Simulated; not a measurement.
# Collinear magnetic orders of FeAg2SnS4 (Hocartite)

Wanted: the moments of FeAg2SnS4 (Hocartite) and the energy of each order that was tried.

Method: PBEsol; plane-wave spin-polarised DFT, collinear, default PAW files, self-consistent single point.

### 1. Starting point

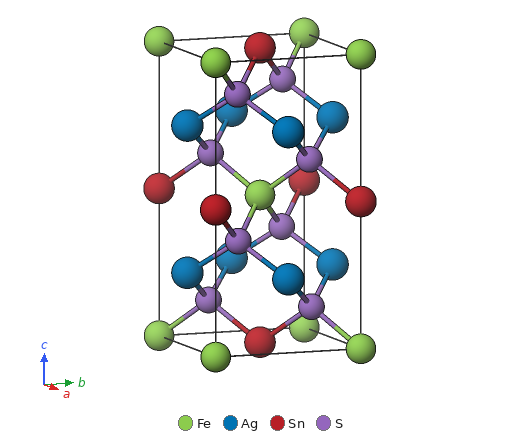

The cell as given, slightly off an axis (iron green, silver blue, tin red, sulfur purple). This picture shows the conventional cell, with its axes. Bonds to atoms that aren't drawn are left out. Some periodic images of atoms are drawn too.

Coordinates:

```cif
data_structure
_symmetry_space_group_name_H-M 'I-42m'
_symmetry_Int_Tables_number 121
_cell_length_a 5.7400
_cell_length_b 5.7400
_cell_length_c 10.9600
_cell_angle_alpha 90.000
_cell_angle_beta 90.000
_cell_angle_gamma 90.000
_cell_volume 361.11
loop_
_atom_site_label
_atom_site_type_symbol
_atom_site_symmetry_multiplicity
_atom_site_Wyckoff_symbol
_atom_site_fract_x
_atom_site_fract_y
_atom_site_fract_z
_atom_site_occupancy
Fe1 Fe 2 a 0.00000 0.00000 0.00000 1
Ag1 Ag 4 d 0.50000 0.00000 0.25000 1
Sn1 Sn 2 b 0.50000 0.50000 0.00000 1
S1 S 8 i 0.24500 0.24500 0.13200 1
```

### 2. Start 1: ferro +

The density is converged from the given moments; the state reached depends on that start.

All moments start parallel, the simplest order.

input.yaml

```yaml
crystal:
  lattice:
    - [-2.87, 2.87, 5.48]
    - [2.87, -2.87, 5.48]
    - [2.87, 2.87, -5.48]
  atoms:
    - { symbol: Fe, position: [0.0, 0.0, 0.0], spin: 4.0 }
    - { symbol: Ag, position: [0.25, 0.75, 0.5] }
    - { symbol: Ag, position: [0.75, 0.25, 0.5] }
    - { symbol: Sn, position: [0.5, 0.5, 0.0] }
    - { symbol: S, position: [0.377, 0.377, 0.49] }
    - { symbol: S, position: [0.623, 0.113, 0.0] }
    - { symbol: S, position: [0.887, 0.887, 0.51] }
    - { symbol: S, position: [0.113, 0.623, 0.0] }
magnetization:
  spin_polarized: true
kpoints:
  mp_grid: { grid: [8, 8, 8] }
hamiltonian:
  xc: pbesol
scf:
  occupations: { method: fermi_dirac, width: 0.1 }
checkpoint:
  write: ground.run
  compress: false
  write_wavefunctions: false
  write_every: 100000
```

On the command line:

```sh
> dft run input.yaml --threads 4 --pin off --max-ram 8192MiB --backend cpu --events-out ev --progress --plain --runs-dir out
```

Numbers of over 12 decimals in the logs are rounded to 6 here.

What it wrote:

```text
Engine: dft, aarch64-unknown-linux-gnu
Pseudopotentials: kind: paw
Pseudopotential: Fe, paw, valence charge 16, recommended cutoff 420 eV (normal), Fe.paw
Pseudopotential: Ag, paw, valence charge 19, recommended cutoff 420 eV (normal), Ag.paw
Pseudopotential: Sn, paw, valence charge 14, recommended cutoff 420 eV (normal), Sn.paw
Pseudopotential: S, paw, valence charge 6, recommended cutoff 420 eV (normal), S.paw
Functional definition: PBEsol
  exchange = pbesol_x
  correlation = pbesol_c
Crystal: 8 atoms, lattice volume = 180.553 Å³
Basis set: ecut = 420 eV, 3611 PW (Γ)
Bands: 58, of which v1, the nominal top of the filled ones, is band 46 counted from 1 (45 counted from 0)
Symmetry: 8 space group operations
Space group: I-42m (ITA 121), of the structure as read, at distance tolerance 5.7e-5 Å
Magnetic group: BNS 121.327 (UNI 987), of the structure as read, at distance tolerance 5.7e-5 Å
k-points: 59 of 512 (time reversal used)
Non-local potential: Fe, projectors of the file, l = 0: 3, l = 1: 2, l = 2: 3, l = 3: 1
Non-local potential: Ag, projectors of the file, l = 0: 3, l = 1: 2, l = 2: 2, l = 3: 1
Non-local potential: Sn, projectors of the file, l = 0: 2, l = 1: 2, l = 2: 2, l = 3: 2
Non-local potential: S, projectors of the file, l = 0: 2, l = 1: 2, l = 2: 2
PAW form: soft (Blöchl's): semilocal exchange-correlation on the pseudo side does not see the compensation charge
PAW frozen core: Fe, regenerated for the run's functional, and the local potential with it (the file was generated under x = pbe(κ = 0.804, μ = 0.219515), c = pbe(β = 0.066725))
PAW frozen core: Ag, regenerated for the run's functional, and the local potential with it (the file was generated under x = pbe(κ = 0.804, μ = 0.219515), c = pbe(β = 0.066725))
PAW frozen core: Sn, regenerated for the run's functional, and the local potential with it (the file was generated under x = pbe(κ = 0.804, μ = 0.219515), c = pbe(β = 0.066725))
PAW frozen core: S, regenerated for the run's functional, and the local potential with it (the file was generated under x = pbe(κ = 0.804, μ = 0.219515), c = pbe(β = 0.066725))
PAW one-centre angular grid: Fe, 590 points (default); XC on 64 Gauss nodes
PAW one-centre angular grid: Ag, 590 points (default); XC on 64 Gauss nodes
PAW one-centre angular grid: Sn, 590 points (default); XC on 64 Gauss nodes
PAW one-centre angular grid: S, 110 points (default); XC on 64 Gauss nodes
Initial density: superposition of atomic densities (chi_scale 0.1, normalization cell, long waves kept (reshape's long-wave potential 0.04 eV rms))
Starting moments: Σ|m| = 4 μB on 1 of 8 sites
Initial wavefunctions: pseudopotential atomic-orbital guess
Functional: x = pbesol(κ = 0.804, μ = 0.123457), c = pbesol(β = 0.046)
SCF iter   1: F=—  HF=-28986.190250 eV  |F-HF|=—  |Δ(HF+E_count)|=         —  Δρ=7.56e-2 (↑3.81e-2 ↓7.56e-2)  dr2=3.20e1  dr2_m=1.29e0  M=3.082 μB ∫|m|=3.149 μB  β_m=0.30  ethr=3.10e-3  ⟨swp⟩=6.6  Hψ=26426  notcnv=0  defer=30
Mixer restart at iter 1: flushing history
preconditioner: auto → Kerker (q_TF=auto, 2.438 Å⁻¹)  [metal: Δε(μ)=0.001 eV  Ē_g=10.370 eV  σ=0.100 eV  W_gap=0.00  n_scr=36 (ndim 8)  ℏωp=22.8 eV  f_vac=0.006  D(μ)=6.87/eV (n_scr^D=60)]
spin=Collinear: Kerker preconditioning applied to the charge; magnetization (m = ρ↑ − ρ↓) channel mixes plain (no charge-response kernel on spin).
SCF iter   2: F=—  HF=-28984.990096 eV  |F-HF|=—  |Δ(HF+E_count)|=    1.20e0  Δρ=1.99e-2 (↑1.63e-2 ↓1.99e-2)  dr2=4.23e0  dr2_m=1.09e-1  M=3.818 μB ∫|m|=3.865 μB  β_m=0.34  ethr=3.10e-3  ⟨swp⟩=3.0  Hψ=14845  notcnv=0  defer=375
SCF iter   3: F=—  HF=-28984.352787 eV  |F-HF|=—  |Δ(HF+E_count)|=   6.37e-1  Δρ=1.35e-2 (↑1.04e-2 ↓1.35e-2)  dr2=2.06e0  dr2_m=4.64e-2  M=3.858 μB ∫|m|=3.897 μB  β_m=0.51  ethr=3.10e-3  ⟨swp⟩=2.0  Hψ=8245  notcnv=0  defer=425
SCF iter   4: F=—  HF=-28983.876618 eV  |F-HF|=—  |Δ(HF+E_count)|=   4.76e-1  Δρ=7.52e-3 (↑4.79e-3 ↓7.52e-3)  dr2=2.17e-1  dr2_m=7.80e-3  M=3.941 μB ∫|m|=4.002 μB  β_m=0.53  ethr=2.23e-3  ⟨swp⟩=3.1  Hψ=9533  notcnv=0  defer=450
SCF iter   5: F=—  HF=-28983.852225 eV  |F-HF|=—  |Δ(HF+E_count)|=         —  Δρ=7.60e-3 (↑1.91e-3 ↓7.60e-3)  dr2=1.01e-1  dr2_m=2.69e-2  M=3.972 μB ∫|m|=4.045 μB  β_m=0.53  ethr=2.36e-4  ⟨swp⟩=2.2  Hψ=13225  notcnv=0  defer=434
Mixer restart at iter 5: flushing history
SCF iter   6: F=—  HF=-28983.903751 eV  |F-HF|=—  |Δ(HF+E_count)|=   5.15e-2  Δρ=3.25e-3 (↑2.73e-3 ↓3.25e-3)  dr2=1.34e-2  dr2_m=1.19e-2  M=3.969 μB ∫|m|=4.043 μB  β_m=0.71  ethr=1.10e-4  ⟨swp⟩=2.0  Hψ=12485  notcnv=0  defer=435
SCF iter   7: F=—  HF=-28983.917160 eV  |F-HF|=—  |Δ(HF+E_count)|=   1.34e-2  Δρ=3.45e-3 (↑1.20e-3 ↓3.45e-3)  dr2=3.75e-2  dr2_m=2.44e-3  M=3.983 μB ∫|m|=4.068 μB  β_m=0.65  ethr=1.45e-5  ⟨swp⟩=2.1  Hψ=13633  notcnv=0  defer=418
SCF iter   8: F=—  HF=-28983.915641 eV  |F-HF|=—  |Δ(HF+E_count)|=   1.52e-3  Δρ=1.03e-3 (↑6.22e-4 ↓1.03e-3)  dr2=2.72e-3  dr2_m=1.55e-4  M=3.975 μB ∫|m|=4.056 μB  β_m=0.75  ethr=1.45e-5  ⟨swp⟩=2.0  Hψ=12848  notcnv=0  defer=418
SCF iter   9: F=—  HF=-28983.917037 eV  |F-HF|=—  |Δ(HF+E_count)|=   1.40e-3  Δρ=6.01e-4 (↑2.45e-4 ↓6.01e-4)  dr2=1.14e-3  dr2_m=8.33e-5  M=3.972 μB ∫|m|=4.053 μB  β_m=0.87  ethr=2.96e-6  ⟨swp⟩=2.0  Hψ=12584  notcnv=0  defer=416
SCF iter  10: F=—  HF=-28983.917281 eV  |F-HF|=—  |Δ(HF+E_count)|=   2.43e-4  Δρ=1.66e-4 (↑1.37e-4 ↓1.66e-4)  dr2=2.71e-4  dr2_m=2.71e-6  M=3.972 μB ∫|m|=4.053 μB  β_m=0.94  ethr=1.24e-6  ⟨swp⟩=2.5  Hψ=10487  notcnv=0  defer=416
SCF iter  11: F=—  HF=-28983.917322 eV  |F-HF|=—  |Δ(HF+E_count)|=   4.12e-5  Δρ=7.29e-5 (↑3.12e-5 ↓7.29e-5)  dr2=2.20e-5  dr2_m=1.25e-6  M=3.973 μB ∫|m|=4.054 μB  β_m=0.97  ethr=2.95e-7  ⟨swp⟩=2.0  Hψ=9830  notcnv=0  defer=416
SCF iter  12: F=—  HF=-28983.917329 eV  |F-HF|=—  |Δ(HF+E_count)|=   7.22e-6  Δρ=2.10e-5 (↑1.20e-5 ↓2.10e-5)  dr2=2.90e-6  dr2_m=1.30e-7  M=3.973 μB ∫|m|=4.054 μB  β_m=0.98  ethr=2.39e-8  ⟨swp⟩=2.2  Hψ=10072  notcnv=0  defer=416
SCF iter  13: F=—  HF=-28983.917330 eV  |F-HF|=—  |Δ(HF+E_count)|=   6.16e-7  Δρ=9.19e-6 (↑4.89e-6 ↓9.19e-6)  dr2=5.83e-7  dr2_m=1.98e-8  M=3.973 μB ∫|m|=4.054 μB  β_m=0.94  ethr=3.16e-9  ⟨swp⟩=2.0  Hψ=10868  notcnv=0  defer=416
SCF iter  14: F=—  HF=-28983.917330 eV  |F-HF|=—  |Δ(HF+E_count)|=   5.55e-8  Δρ=4.40e-6 (↑2.67e-6 ↓4.40e-6)  dr2=1.40e-7  dr2_m=5.32e-9  M=3.973 μB ∫|m|=4.054 μB  β_m=0.97  ethr=6.34e-10  ⟨swp⟩=2.0  Hψ=10814  notcnv=0  defer=416
SCF iter  15: F=-28983.917330 eV  HF=-28983.917330 eV  |F-HF|=3.10e-8  |Δ(HF+E_count)|=   1.98e-8  Δρ=3.49e-6 (↑1.42e-6 ↓3.49e-6)  dr2=6.72e-8  dr2_m=3.39e-9  M=3.973 μB ∫|m|=4.054 μB  ethr=1.09e-10  ⟨swp⟩=1.0  Hψ=18133  notcnv=0
SCF 1 converged in 15 iterations: F = -28983.917330 eV  dr2 = 6.72e-8
  greatest PAW one-centre occupation: 1.004 electrons in one spin orbital (limit 2), on the Fe atom at site 0 (counted from 0), in its partial waves of l = 1
SCF converged after 15 iterations
Magnetization: 3.9733 μB (47.9866 up, 44.0134 down)
Absolute magnetization: 4.0490 μB (∫|ρ↑−ρ↓|, with the PAW one-centre terms)
Spin contamination: 0.1126 ħ² per cell (⟨S²⟩ above its minimum at these occupations)
Per-site moments (μB) at R_I (Å): [(3.273192, 1.014478), (0.049068, 0.992804), (0.049068, 0.992804), (-0.010066, 1.041743), (0.059553, 0.992804), (0.059553, 0.992804), (0.059553, 0.992804), (0.059553, 0.992804)]
Free energy (F): -28983.917330 eV
Harris-Foulkes:  -28983.917330 eV  (|F-HF|=3.10e-8)
Internal energy: -28983.822870 eV  (E = F + TS)
E sigma→0 (E₀):  -28983.870100 eV
Entropy (-TS):   -0.094460 eV (-11.807 meV/atom)
Fermi energy:    8.173059 eV
--- Per-component energies (eV) ---
  E_band       = -1284.227426
  E_kinetic    = 2007.710221
  E_local      = -11505.609755  (includes V_loc(G=0)·N_el)
  E_nonlocal   = 480.902457
  E_hartree    = 5147.642097
  E_xc         = -1240.959030
  E_vxc        = -1057.205291  (∫ρ·V_xc dr)
  E_paw        = -15413.382834  (= ΣΔE_a)
  E_vpaw       = -1505.321147  (= ΣTr[D̂ρ^β])
  E_aug_tail   = 0.001457  (compensation charges beyond the density's cutoff)
  E_ewald      = -8461.484800
  E_core_change = 1.357317  (= ΣΔE_core)
  E_smearing   = -0.094460  (= −TS)
  E_closure    = -0.000000  (closes the sum)
  Σ components = -28983.917330   (vs F -28983.917330, Δ=0.00e0)
```

The job ended after 37 s (4 threads of Arm Neoverse V2, shared host; peak memory 1.1 GiB; 2.5 min of CPU time).

The column dr2 measures how far the density is from self-consistency, as an energy; F and HF (Harris–Foulkes) agree once it is small.

Site moment by atom:

```tsv
atom	site moment (μB)
Fe1	3.27
Ag2	0.05
Ag3	0.05
Sn4	-0.01
S5	0.06
S6	0.06
S7	0.06
S8	0.06
```

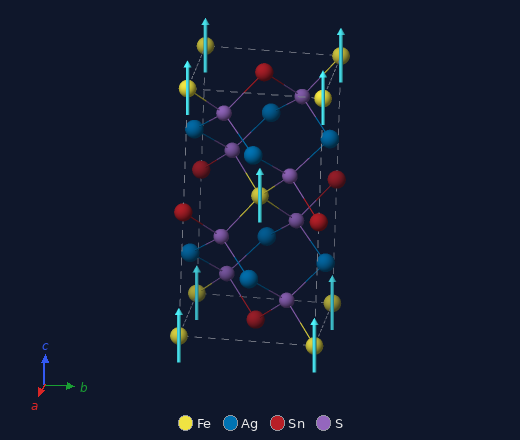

Site moment as arrows, the longest 3.27 μB. Up and down stand for the sign. Arrows give size and sign along the axis of quantisation, drawn up and down the page. Bonds to atoms that aren't drawn are left out. Some periodic images of atoms are drawn too.

The run ends ferromagnetic, with moments up to 3.27 μB.

### 3. Order 2, typed as antiferro q=(0,0,1/2) +−

Wavevectors q are in fractions of the reciprocal vectors of the first cell as typed.

Opposed moments come next; the k mesh has the same density, so that energies compare.

This order needs a doubled cell of 16 atoms.

input.yaml

```yaml
crystal:
  lattice:
    - [-2.87, 2.87, 5.48]
    - [2.87, -2.87, 5.48]
    - [5.74, 5.74, -10.96]
  atoms:
    - { symbol: Fe, position: [0.0, 0.0, 0.0], spin: 4.0 }
    - { symbol: Fe, position: [0.0, 0.0, 0.5], spin: -4.0 }
    - { symbol: Ag, position: [0.25, 0.75, 0.25] }
    - { symbol: Ag, position: [0.25, 0.75, 0.75] }
    - { symbol: Ag, position: [0.75, 0.25, 0.25] }
    - { symbol: Ag, position: [0.75, 0.25, 0.75] }
    - { symbol: Sn, position: [0.5, 0.5, 0.0] }
    - { symbol: Sn, position: [0.5, 0.5, 0.5] }
    - { symbol: S, position: [0.377, 0.377, 0.245] }
    - { symbol: S, position: [0.377, 0.377, 0.745] }
    - { symbol: S, position: [0.623, 0.113, 0.0] }
    - { symbol: S, position: [0.623, 0.113, 0.5] }
    - { symbol: S, position: [0.887, 0.887, 0.255] }
    - { symbol: S, position: [0.887, 0.887, 0.755] }
    - { symbol: S, position: [0.113, 0.623, 0.0] }
    - { symbol: S, position: [0.113, 0.623, 0.5] }
magnetization:
  spin_polarized: true
kpoints:
  mp_grid: { grid: [8, 8, 4] }
hamiltonian:
  xc: pbesol
scf:
  occupations: { method: fermi_dirac, width: 0.1 }
checkpoint:
  write: ground.run
  compress: false
  write_wavefunctions: false
  write_every: 100000
```

What it wrote:

```text
[...]
Crystal: 16 atoms, lattice volume = 361.106 Å³
Basis set: ecut = 420 eV, 7141 PW (Γ)
Bands: 116, of which v1, the nominal top of the filled ones, is band 92 counted from 1 (91 counted from 0)
Symmetry: 4 space group operations
[...]
k-points: 55 of 256 (time reversal used)
[...]
Starting moments: Σ|m| = 8 μB on 2 of 16 sites
Starting magnetic order: antiferromagnet; a translation exchanges its spin sublattices: spin-degenerate at every k-point
[...]
SCF iter   1: F=—  HF=-57972.434921 eV  |F-HF|=—  |Δ(HF+E_count)|=         —  Δρ=5.97e-2 (↑5.97e-2 ↓5.97e-2)  dr2=6.41e1  dr2_m=2.51e0  M=0.000 μB ∫|m|=6.139 μB  β_m=0.30  ethr=3.10e-3  ⟨swp⟩=5.9  Hψ=24333  notcnv=0  defer=178
[...]
SCF iter  14: F=-57967.851051 eV  HF=-57967.851051 eV  |F-HF|=2.22e-9  |Δ(HF+E_count)|=   9.77e-9  Δρ=1.27e-6 (↑1.27e-6 ↓1.27e-6)  dr2=1.11e-8  dr2_m=3.86e-9  M=0.000 μB ∫|m|=7.857 μB  ethr=5.43e-11  ⟨swp⟩=1.1  Hψ=15560  notcnv=0
SCF 1 converged in 14 iterations: F = -57967.851051 eV  dr2 = 1.11e-8
[...]
SCF converged after 14 iterations
Magnetization: 0.0000 μB (92.0000 up, 92.0000 down)
Absolute magnetization: 7.8701 μB (∫|ρ↑−ρ↓|, with the PAW one-centre terms)
[...]
Per-site moments (μB) at R_I (Å): [(3.267894, 1.014478), (-3.267894, 1.014478), (-2.5320726469187224e-18, 0.992804), (1.440869217728569e-17, 0.992804), (7.622036563779662e-17, 0.992804), (-8.31133080043153e-17, 0.992804), (-0.00153486, 1.041743), (0.00153486, 1.041743), (0.065274, 0.992804), (-0.065274, 0.992804), (0.047854, 0.992804), (-0.047854, 0.992804), (-0.065274, 0.992804), (0.065274, 0.992804), (0.047854, 0.992804), (-0.047854, 0.992804)]
Free energy (F): -57967.851051 eV
[...]
Internal energy: -57967.682066 eV  (E = F + TS)
E sigma→0 (E₀):  -57967.766559 eV
Entropy (-TS):   -0.168985 eV (-10.562 meV/atom)
Fermi energy:    8.183801 eV
[...]
```

Elapsed: 1.7 min, on 4 threads; peak memory 2.9 GiB; 6.6 min of CPU time.

[end of part 1 of 2]

[Logs and program files are shortened in this print: banners, set-up blocks, solver, clock and traceback lines can be left out without a mark of their own.]

[Logs are printed without paths, hosts, clocks, repeated set-up lines and the standing remarks that a program may print on its own settings, such as how far it seeks lower states.]

[Hosts, paths, dates, database ids (printed as entryN), source tags and the programs' standing remarks are cut or masked in the printed files.]

[Where a cell is said to come from a database of computed structures, the database is the Materials Project.]
